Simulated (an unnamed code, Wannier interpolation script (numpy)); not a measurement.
## SnP: Hall response under strain

How sensitive is the Hall response of SnP to the lattice?

Main program and level: unnamed code; PBEsol, plane waves, spinors with spin–orbit coupling; Wannier interpolation.

## (1) Starting point

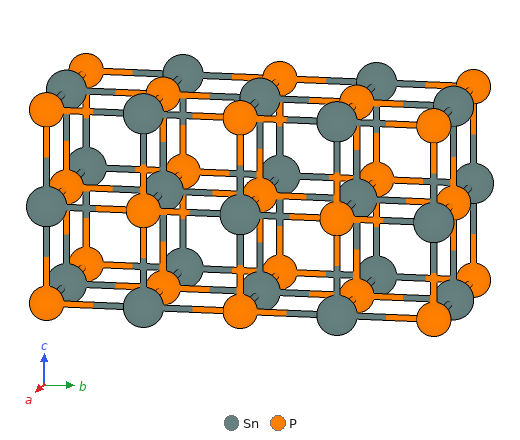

The cell as given, slightly off an axis (tin teal, phosphorus orange). 1×2×1 cells are drawn. This picture shows the conventional cell, with its axes. Some periodic images of atoms are drawn too.

The cell is taken from the Materials Project. The cell comes from a database of computed structures and need not be a phase that has been made.

## (2) The state with spin–orbit coupling, the unnamed code

Without spin–orbit coupling the spin Hall conductivity of a non-magnetic crystal vanishes, so the run uses two-component states. It also sets the energy scale for the windows of the Wannier step. A path through the zone is solved too, as a test for the model.

Input file input.yaml:

```yaml
crystal:
  lattice:
    - [0.0, 2.7793363473, 2.7793363473]
    - [2.7793363473, 0.0, 2.7793363473]
    - [2.7793363473, 2.7793363473, 0.0]
  atoms:
    - { symbol: Sn, position: [0.5, 0.5, 0.5] }
    - { symbol: P, position: [0.0, 0.0, 0.0] }
kpoints:
  mp_grid: { grid: [7, 7, 7] }
  band_path:
    path:
      - [0.0, 0.0, 0.0]
      - [0.5, 0.0, 0.5]
      - [0.625, 0.25, 0.625]
      - [0.375, 0.375, 0.75]
      - [0.0, 0.0, 0.0]
      - [0.5, 0.5, 0.5]
    npoints: 15
scf:
  occupations: { method: fermi_dirac, width: 0.05 }
  n_extra_bands: 9
  max_iter: 120
hamiltonian:
  xc: pbesol
magnetization:
  noncollinear: true
  spin_orbit: true
output:
  write_bands: true
  eigenvalues: true
checkpoint:
  write: ck
```

Command:

```sh
$ dft run input.yaml --threads 2 --pin off --max-ram 5120MiB --backend cpu --events-out ev --progress --plain --runs-dir out
```

Numbers of over 12 decimals in the logs are rounded to 6 here.

The program printed:

```text
scf.n_extra_bands = 9 over 19 filled bands (N_el = 19.0): the run solves 28 bands
Engine: dft, aarch64-unknown-linux-gnu
Pseudopotentials: kind: paw_fr
Pseudopotential: Sn, paw_fr, valence charge 14, recommended cutoff 420 eV (normal), Sn.paw#standard-fr
Pseudopotential: P, paw_fr, valence charge 5, recommended cutoff 420 eV (normal), P.paw#standard-fr
Functional definition: PBEsol
[...]
k-point 0: bands = [... 15 lower, 8.7178, 8.9433, 8.9433, 8.9433, 8.9433, 15.6051, 15.6051, 15.8514, ... 5 higher]
  k-point 1: bands = [... 15 lower, 8.8221, 8.9616, 8.9616, 10.4396, 10.4396, 14.2280, 14.2280, 14.6658, ... 5 higher]
  k-point 2: bands = [... 15 lower, 8.9697, 9.0702, 9.0702, 11.1673, 11.1673, 12.5911, 12.5911, 12.9479, ... 5 higher]
  k-point 19: bands = [... 15 lower, 4.8869, 5.9858, 5.9858, 10.3276, 10.3276, 13.0112, 13.0112, 15.3889, ... 5 higher]
[key lines of the parts left out:]
SCF converged after 7 iterations
Magnetization: |M| = 0.0000 μB,  M = (+0.0000, +0.0000, +0.0000) μB
Free energy (F): -6692.001538 eV
Fermi energy:    10.224880 eV
```

Wall time 7.9 s (2 threads of Arm Neoverse V1, shared host); peak memory 0.41 GiB.

Numbers from this step:

* Fermi energy: 10.22 eV

The run, held to time reversal, converged; its Fermi energy lies at 10.22 eV on this program's zero.

## (3) The Wannier set

Hall sums need up to millions of k-points, far too many to solve directly. Wannier functions carry the Hamiltonian from a coarse mesh to any point. States in the frozen window are kept exactly on the mesh, and the wide outer window gives the s and p orbitals states to project on.

Trial orbitals: Sn 5s, Sn 5p, P 3s and P 3p (16 spinor functions). The windows are counted from the Fermi energy of the run before: outer to 12.9 eV above it, frozen to 2.3 eV.

input.yaml, the sections that differ from step 2:

```yaml
kpoints:
  mp_grid: { grid: [7, 7, 7] }
checkpoint:
  read: ck
output:
  wannier:
    kmesh: [4, 4, 4]
    projections:
      - { species: Sn, l: s, shell: 5 }
      - { species: Sn, l: p, shell: 5 }
      - { species: P, l: s, shell: 3 }
      - { species: P, l: p, shell: 3 }
    seedname: w
    disentanglement: { window: [-3.17, 23.12], frozen_window: [-3.17, 12.55] }
# crystal, scf, hamiltonian, magnetization: as in step 2
```

The program printed:

```text
[...]
Crystal: 2 atoms, lattice volume = 42.939 Å³
Basis set: ecut = 420 eV, 869 PW (Γ)
Bands: 28, of which v1, the nominal top of the filled ones, is band 19 counted from 1 (18 counted from 0)
Symmetry: 48 space group operations + 48 with time reversal
[...]
k-points: 20 of 343
Projection manifold: j_resolved (fully-relativistic pseudo-atomic orbitals)
[...]
k-point 0: bands = [... 15 lower, 8.7178, 8.9433, 8.9433, 8.9433, 8.9433, 15.6051, 15.6051, 15.8514, ... 5 higher]
  k-point 1: bands = [... 15 lower, 8.8221, 8.9616, 8.9616, 10.4396, 10.4396, 14.2280, 14.2280, 14.6658, ... 5 higher]
  k-point 2: bands = [... 15 lower, 8.9696, 9.0702, 9.0702, 11.1673, 11.1673, 12.5911, 12.5911, 12.9479, ... 5 higher]
  k-point 19: bands = [... 15 lower, 4.8869, 5.9858, 5.9858, 10.3276, 10.3276, 13.0112, 13.0112, 15.3889, ... 5 higher]
[key lines of the parts left out:]
SCF converged after 3 iterations
Magnetization: |M| = 0.0000 μB,  M = (+0.0000, +0.0000, +0.0000) μB
Free energy (F): -6692.001538 eV
Fermi energy:    10.224883 eV
```

Run time: 11 s. Hardware: 2 threads; peak memory 0.41 GiB; 21 s of CPU time.

The run wrote the overlaps, projections and energies for the next step.

## (4) Interpolation on dense meshes

Now the model is summed over the zone. Several meshes show the convergence; the finer ones use the symmetry of the state to skip equivalent points.

A script picks the subspace from the projections, lowers the spread by a short descent, and takes spin and orbital operators from the orthonormalised projections. Pairs of states closer than 0.02 eV are damped in the spin and orbital sums (the key broadening serves the optics alone). Meshes are rounded to multiples of the Wannier mesh, and the results are averaged over the point group, which imposes its zeros and equalities. The tops of the windows are set anew from the energies on the Wannier mesh. 

Input file berry.in:

```
seed = w
model = projections
fermi_energy = 10.22488
temperature = 300
threads = 2
electrons = 9
meshes = 32 32 32  64 64 64  96 96 96
reduce_mesh = true
outer_window = -3.17 22.20
frozen_window = -3.17 12.80
subspace_iterations = 15
spread_steps = 150
start = atomic
broadening = 0.1
bands_file = bands.tsv
path = 0 0 0  0.5 0 0.5  0.625 0.25 0.625  0.375 0.375 0.75  0 0 0  0.5 0.5 0.5
check_window = 1.5
```

Command:

```sh
$ python berry.py berry.in
```

The program printed:

```text
Wannier interpolation of Berry-phase quantities

 bands 40, functions 16, k-points 64 (4 4 4), neighbours 8
 states in the outer window: 20 to 28; frozen: 10 to 14
 subspace: Omega_I = 23.2584 A^2 after 15 iterations; least singular value of the projections 1.66e-12; spread descent 109 steps; share on the trial orbitals 0.9891
 total spread 34.7652 A^2
   n      centre (A)                     spread (A^2)
   1    2.7790    2.7783    2.7794     1.5364
   2    2.7797    2.7807    2.7794     1.5365
   3    2.7795    2.7796    2.7793     2.7663
   4    2.7791    2.7792    2.7793     2.7661
   5    2.7796    2.7792    2.7794     2.7658
   6    2.7789    2.7795    2.7793     2.7664
[...]
sums are averaged over 96 operations of the point group (48 with time reversal)
 Fermi level of the model for 9 electrons at 300 K: 10.0872 eV (-138 meV from the typed one)

 bands on the path within 1.5 eV of the Fermi level: miss against the run's own, r.m.s. 69.7 meV, largest 205 meV (418 levels)
 model ready after 4 s

 anomalous Hall conductivity at the Fermi level (S/cm)
   mesh            T = 0: yz          zx          xy    |  T: yz          zx          xy       seconds   points summed
   32   32   32          0.0         0.0         0.0  |         0.0         0.0         0.0       8.3     32768
   64   64   64          0.0         0.0         0.0  |         0.0         0.0         0.0       2.5      9280
   96   96   96          0.0         0.0         0.0  |         0.0         0.0         0.0       6.5     26432
 mesh 32 32 32: spin Hall z:xy x:yz y:zx      89.6      89.6      89.6; orbital    -947.8    -947.8    -947.8; Nernst   0.000   0.000   0.000
 mesh 64 64 64: spin Hall z:xy x:yz y:zx      89.4      89.4      89.4; orbital    -949.7    -949.7    -949.7; Nernst   0.000   0.000   0.000
 mesh 96 96 96: spin Hall z:xy x:yz y:zx      89.3      89.3      89.3; orbital    -949.7    -949.7    -949.7; Nernst   0.000   0.000   0.000
 largest part removed by the averaging on the shifted mesh 32 32 32 (noise of model and mesh): ahc 1, shc 2, ohc 3

 at the Fermi level, T = 300 K: states below 8.998, density of states 0.650 /eV a cell
[...]
plasma energies xx yy zz (eV):    8.810    8.810    8.810
[...]
spin Hall conductivity ((hbar/e) S/cm); rows current, columns field
   x         0.0        0.0        0.0
             0.0        0.0       89.3
             0.0      -89.3        0.0
   y         0.0        0.0      -89.3
             0.0        0.0        0.0
            89.3        0.0        0.0
   z         0.0       89.3        0.0
           -89.3        0.0        0.0
             0.0        0.0        0.0
 orbital (atom-centred) Hall conductivity ((hbar/e) S/cm); rows current, columns field
   x         0.0        0.0        0.0
             0.0        0.0     -949.7
             0.0      949.7        0.0
   y         0.0        0.0      949.7
             0.0        0.0        0.0
          -949.7        0.0        0.0
   z         0.0     -949.7        0.0
           949.7        0.0        0.0
             0.0        0.0        0.0
[...]
done after 22 s
```

Run time: 22 s. Hardware: 2 threads; peak memory 0.12 GiB; 40 s of CPU time.

The model misses the run's bands near the Fermi energy by more than 50 meV r.m.s. or 400 meV, so its sums are not taken as properties.

Numbers from this step:

```
least singular value of the projections            : 1.66e-12
miss along the path near the Fermi energy, r.m.s.  : 0.06971 eV
miss along the path near the Fermi energy, largest : 0.2047 eV
```

## (5) Self-consistent run, the unnamed code

The cell is changed (axial strain +0.080, counted from the unstrained cell), and the chain is run anew.

The cell differs from the one that the last finished run ended in (a 3.931 → 4.020 Å, b 3.931 → 4.020 Å, c 3.931 → 3.782 Å, α 60.0 → 61.9°, β 60.0 → 61.9°, γ 60.0 → 56.1°).

input.yaml, the sections that differ from step 3:

```yaml
crystal:
  lattice:
    - [0.0, 2.67441765, 3.00168326]
    - [2.67441765, 0.0, 3.00168326]
    - [2.67441765, 2.67441765, 0.0]
  atoms:
    - { symbol: Sn, position: [0.5, 0.5, 0.5] }
    - { symbol: P, position: [0.0, 0.0, 0.0] }
kpoints:
  mp_grid: { grid: [7, 7, 7] }
  band_path:
    path:
      - [0.0, 0.0, 0.0]
      - [0.0, 0.5, 0.5]
      - [0.25, 0.75, 0.5]
      - [0.0, 0.5, 0.0]
      - [0.0, 0.0, 0.0]
      - [0.5, 0.5, 0.0]
    npoints: 15
output:
  write_bands: true
  eigenvalues: true
checkpoint:
  write: ck
# scf, hamiltonian, magnetization: as in step 3
```

Command:

```sh
$ dft run input.yaml --threads 2 --pin off --max-ram 5120MiB --backend cpu --events-out ev --progress --plain --runs-dir out
```

The program printed:

```text
[...]
Crystal: 2 atoms, lattice volume = 42.939 Å³
Basis set: ecut = 420 eV, 815 PW (Γ)
Bands: 28, of which v1, the nominal top of the filled ones, is band 19 counted from 1 (18 counted from 0)
Symmetry: 16 space group operations + 16 with time reversal
[...]
k-points: 40 of 343
Projection manifold: j_resolved (fully-relativistic pseudo-atomic orbitals)
[...]
k-point 0: bands = [... 15 lower, 8.4879, 8.4974, 8.4974, 9.7028, 9.7028, 14.0295, 14.0295, 15.2507, ... 5 higher]
  k-point 1: bands = [... 15 lower, 8.5248, 9.2943, 9.2943, 10.5267, 10.5267, 12.8839, 12.8839, 15.0760, ... 5 higher]
  k-point 2: bands = [... 15 lower, 8.8952, 9.1423, 9.1423, 11.1474, 11.1474, 11.7542, 11.7542, 13.4502, ... 5 higher]
  k-point 39: bands = [... 15 lower, 4.4027, 7.1500, 7.1500, 8.2375, 8.2375, 13.6359, 13.6359, 16.7666, ... 5 higher]
[key lines of the parts left out:]
SCF converged after 7 iterations
Magnetization: |M| = 0.0000 μB,  M = (+0.0000, +0.0000, +0.0000) μB
Free energy (F): -6691.875935 eV
Fermi energy:    10.050999 eV
```

Elapsed: 10 s, on 2 threads; peak memory 0.44 GiB.

This step gave:

| Quantity | Value |
| --- | --- |
| Fermi energy | 10.05 eV |

The run, held to time reversal, converged; its Fermi energy lies at 10.05 eV on this program's zero.

## (6) Wannier functions

The Wannier step is made anew for this run.

Trial orbitals: Sn 5s, Sn 5p, P 3s and P 3p (16 spinor functions). The windows are counted from the Fermi energy of the run before: outer to 14.2 eV above it, frozen to 2.8 eV.

input.yaml, the sections that differ from step 5:

```yaml
kpoints:
  mp_grid: { grid: [7, 7, 7] }
checkpoint:
  read: ck
output:
  wannier:
    kmesh: [4, 4, 4]
    projections:
      - { species: Sn, l: s, shell: 5 }
      - { species: Sn, l: p, shell: 5 }
      - { species: P, l: s, shell: 3 }
      - { species: P, l: p, shell: 3 }
    seedname: w
    disentanglement: { window: [-3.24, 24.23], frozen_window: [-3.24, 12.82] }
# crystal, scf, hamiltonian, magnetization: as in step 5
```

The program printed:

```text
[...]
Crystal: 2 atoms, lattice volume = 42.939 Å³
Basis set: ecut = 420 eV, 815 PW (Γ)
Bands: 28, of which v1, the nominal top of the filled ones, is band 19 counted from 1 (18 counted from 0)
Symmetry: 16 space group operations + 16 with time reversal
[...]
k-points: 40 of 343
Projection manifold: j_resolved (fully-relativistic pseudo-atomic orbitals)
[...]
k-point 0: bands = [... 15 lower, 8.4879, 8.4974, 8.4974, 9.7028, 9.7028, 14.0295, 14.0295, 15.2507, ... 5 higher]
  k-point 1: bands = [... 15 lower, 8.5248, 9.2942, 9.2942, 10.5267, 10.5267, 12.8840, 12.8840, 15.0760, ... 5 higher]
  k-point 2: bands = [... 15 lower, 8.8952, 9.1423, 9.1423, 11.1474, 11.1474, 11.7542, 11.7542, 13.4502, ... 5 higher]
  k-point 39: bands = [... 15 lower, 4.4027, 7.1500, 7.1500, 8.2375, 8.2375, 13.6359, 13.6359, 16.7666, ... 5 higher]
[key lines of the parts left out:]
SCF converged after 3 iterations
Magnetization: |M| = 0.0000 μB,  M = (+0.0000, +0.0000, +0.0000) μB
Free energy (F): -6691.875935 eV
Fermi energy:    10.050992 eV
```

Run time: 10 s. Hardware: 2 threads; peak memory 0.44 GiB.

The run warns that some states missed the solver's threshold; the test on the path below shows whether that reached the model.

The run wrote the overlaps, projections and energies for the next step.

## (7) Interpolation on dense meshes

The script again builds its own model from the overlaps and sums it.

Input file berry.in:

```
seed = w
model = projections
fermi_energy = 10.05100
temperature = 300
threads = 2
electrons = 9
meshes = 32 32 32  64 64 64  100 100 100
reduce_mesh = true
outer_window = -3.24 23.03
frozen_window = -3.24 13.05
subspace_iterations = 15
spread_steps = 150
start = atomic
broadening = 0.1
bands_file = bands.tsv
path = 0 0 0  -0 0.5 0.5  0.25 0.75 0.5  0 0.5 -0  0 0 0  0.5 0.5 0
check_window = 1.5
```

Command:

```sh
$ python berry.py berry.in
```

The program printed:

```text
Wannier interpolation of Berry-phase quantities

 bands 40, functions 16, k-points 64 (4 4 4), neighbours 10
 states in the outer window: 20 to 28; frozen: 10 to 14
 subspace: Omega_I = 22.6869 A^2 after 15 iterations; least singular value of the projections 5.18e-11; spread descent 150 steps; share on the trial orbitals 0.9868
 total spread 34.1696 A^2
   n      centre (A)                     spread (A^2)
   1    2.6685    2.6746    3.0017     1.5472
   2    2.6804    2.6742    3.0017     1.5472
   3    2.6741    2.6741    3.0017     2.6688
   4    2.6747    2.6747    3.0017     2.6689
   5    2.6789    2.6748    3.0021     3.0276
   6    2.6701    2.6738    3.0013     3.0287
[...]
sums are averaged over 32 operations of the point group (16 with time reversal)
 Fermi level of the model for 9 electrons at 300 K: 10.1334 eV (+82 meV from the typed one)

 bands on the path within 1.5 eV of the Fermi level: miss against the run's own, r.m.s. 50.2 meV, largest 232 meV (392 levels)
 model ready after 8 s

 anomalous Hall conductivity at the Fermi level (S/cm)
   mesh            T = 0: yz          zx          xy    |  T: yz          zx          xy       seconds   points summed
   32   32   32          0.0         0.0         0.0  |         0.0         0.0         0.0       8.0     32768
   64   64   64          0.0         0.0         0.0  |         0.0         0.0         0.0       5.8     22336
  100  100  100          0.0         0.0         0.0  |         0.0         0.0         0.0      18.8     75712
 mesh 32 32 32: spin Hall z:xy x:yz y:zx      89.1     132.3     133.1; orbital    -947.2   -1006.6    -801.4; Nernst   0.000   0.000   0.000
 mesh 64 64 64: spin Hall z:xy x:yz y:zx      89.8     131.1     132.1; orbital    -948.6    -992.8    -805.5; Nernst   0.000   0.000   0.000
 mesh 100 100 100: spin Hall z:xy x:yz y:zx      89.5     131.1     132.0; orbital    -948.6    -992.8    -805.5; Nernst   0.000   0.000   0.000
 largest part removed by the averaging on the shifted mesh 32 32 32 (noise of model and mesh): ahc 0, shc 1, ohc 22

 at the Fermi level, T = 300 K: states below 9.000, density of states 0.694 /eV a cell
[...]
plasma energies xx yy zz (eV):    8.908    8.908    5.268
[...]
spin Hall conductivity ((hbar/e) S/cm); rows current, columns field
   x         0.0        0.0        0.0
             0.0        0.0      131.1
             0.0     -132.0        0.0
   y         0.0        0.0     -131.1
             0.0        0.0        0.0
           132.0        0.0        0.0
   z         0.0       89.5        0.0
           -89.5        0.0        0.0
             0.0        0.0        0.0
 orbital (atom-centred) Hall conductivity ((hbar/e) S/cm); rows current, columns field
   x         0.0        0.0        0.0
             0.0        0.0     -992.8
             0.0      805.5        0.0
   y         0.0        0.0      992.8
             0.0        0.0        0.0
          -805.5        0.0        0.0
   z         0.0     -948.6        0.0
           948.6        0.0        0.0
             0.0        0.0        0.0
[...]
done after 40 s
```

It took 41 s on 2 threads; peak memory 0.14 GiB; 77 s of CPU time.

The model misses the run's bands near the Fermi energy by more than 50 meV r.m.s. or 400 meV, so its sums are not taken as properties.

Read from the output:

| Property | Result |
| --- | --- |
| least singular value of the projections | 5.18e-11 |
| miss along the path near the Fermi energy, r.m.s. | 0.05024 eV |
| miss along the path near the Fermi energy, largest | 0.2321 eV |

## (8) Self-consistent run, the unnamed code

The cell is changed (volume strain -0.030, counted from the unstrained cell), and the chain is run anew.

The cell differs from the one that the last finished run ended in (a 4.020 → 3.891 Å, b 4.020 → 3.891 Å, c 3.782 → 3.891 Å, α 61.9 → 60.0°, β 61.9 → 60.0°, γ 56.1 → 60.0°).

input.yaml, the sections that differ from step 6:

```yaml
crystal:
  lattice:
    - [0.0, 2.75126032, 2.75126032]
    - [2.75126032, 0.0, 2.75126032]
    - [2.75126032, 2.75126032, 0.0]
  atoms:
    - { symbol: Sn, position: [0.5, 0.5, 0.5] }
    - { symbol: P, position: [0.0, 0.0, 0.0] }
kpoints:
  mp_grid: { grid: [7, 7, 7] }
  band_path:
    path:
      - [0.0, 0.0, 0.0]
      - [0.5, 0.0, 0.5]
      - [0.625, 0.25, 0.625]
      - [0.375, 0.375, 0.75]
      - [0.0, 0.0, 0.0]
      - [0.5, 0.5, 0.5]
    npoints: 15
output:
  write_bands: true
  eigenvalues: true
checkpoint:
  write: ck
# scf, hamiltonian, magnetization: as in step 6
```

Command:

```sh
$ dft run input.yaml --threads 2 --pin off --max-ram 5120MiB --backend cpu --events-out ev --progress --plain --runs-dir out
```

The program printed:

```text
[...]
Crystal: 2 atoms, lattice volume = 41.651 Å³
Basis set: ecut = 420 eV, 869 PW (Γ)
Bands: 28, of which v1, the nominal top of the filled ones, is band 19 counted from 1 (18 counted from 0)
Symmetry: 48 space group operations + 48 with time reversal
[...]
k-points: 20 of 343
Projection manifold: j_resolved (fully-relativistic pseudo-atomic orbitals)
[...]
k-point 0: bands = [... 15 lower, 9.1346, 9.3642, 9.3642, 9.3642, 9.3642, 16.2234, 16.2234, 16.2891, ... 5 higher]
  k-point 1: bands = [... 15 lower, 9.2414, 9.3825, 9.3825, 11.0469, 11.0469, 14.7646, 14.7646, 15.1784, ... 5 higher]
  k-point 2: bands = [... 15 lower, 9.3919, 9.4936, 9.4936, 11.7293, 11.7293, 13.0789, 13.0789, 13.4312, ... 5 higher]
  k-point 19: bands = [... 15 lower, 5.1643, 6.3125, 6.3125, 10.8282, 10.8282, 13.5563, 13.5563, 15.8682, ... 5 higher]
[key lines of the parts left out:]
SCF converged after 7 iterations
Magnetization: |M| = 0.0000 μB,  M = (+0.0000, +0.0000, +0.0000) μB
Free energy (F): -6692.009127 eV
Fermi energy:    10.709208 eV
```

It took 7.6 s on 2 threads; peak memory 0.41 GiB.

Read from the output:

```yaml
fermi_energy: 10.71 eV
```

The run, held to time reversal, converged; its Fermi energy lies at 10.71 eV on this program's zero.

(Continued in part 2 of 2.)

[Logs and program files are shortened in this print: banners, set-up blocks, solver, clock and traceback lines can be left out without a mark of their own.]

[Logs are printed without paths, hosts, clocks, repeated set-up lines and the standing remarks that a program may print on its own settings, such as how far it seeks lower states.]

[Hosts, paths, dates, database ids (printed as entryN), source tags and the programs' standing remarks are cut or masked in the printed files.]

[Where a cell is said to come from a database of computed structures, the database is the Materials Project.]

[Lattice constants of own cells that a recipe calls measured were typed without a cited source.]
